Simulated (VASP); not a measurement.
# The band structure of CsSnBr₃, by element

CsSnBr₃, cubic, space group Pm3̄m (No. 221), a = 5.839 Å. Computed with PBE in VASP (a plane-wave cutoff of 300 eV and 4 × 4 × 4 k-points). The size of the dots shows how much of each state lies on each element, as shares of the weight projected on atoms.

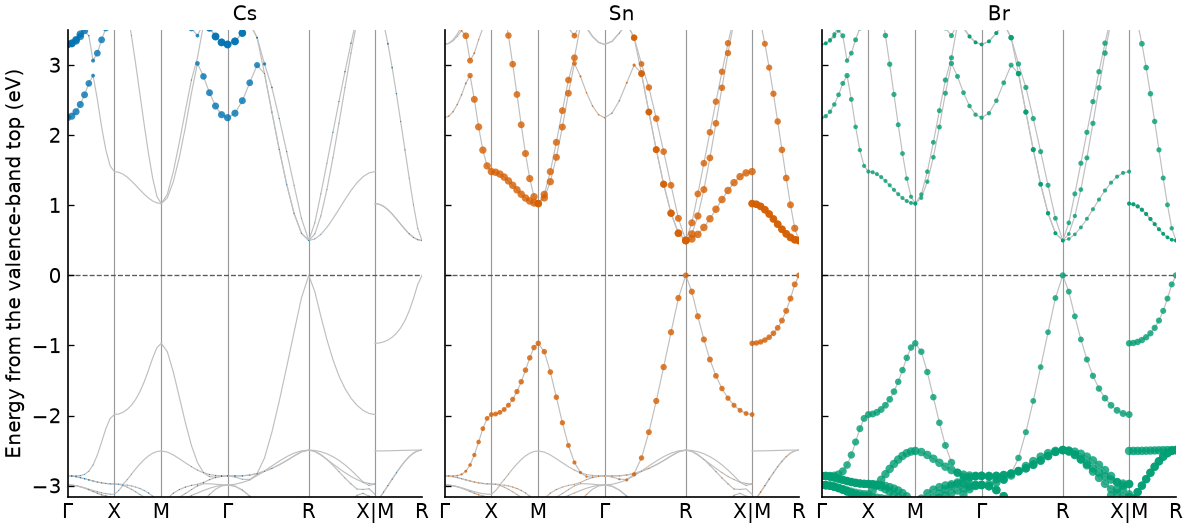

At the valence-band top, at R, 53 % of the weight lies on Br and 47 % on Sn. At the conduction-band bottom, at R, 81 % of the weight lies on Sn, 18 % on Br and 1 % on Cs. Both band edges lie at R on this path. The smallest gap on the path, 0.50 eV, is a vertical one to within 0.01 eV. No spin–orbit coupling is included, which for Sn changes the bands noticeably.
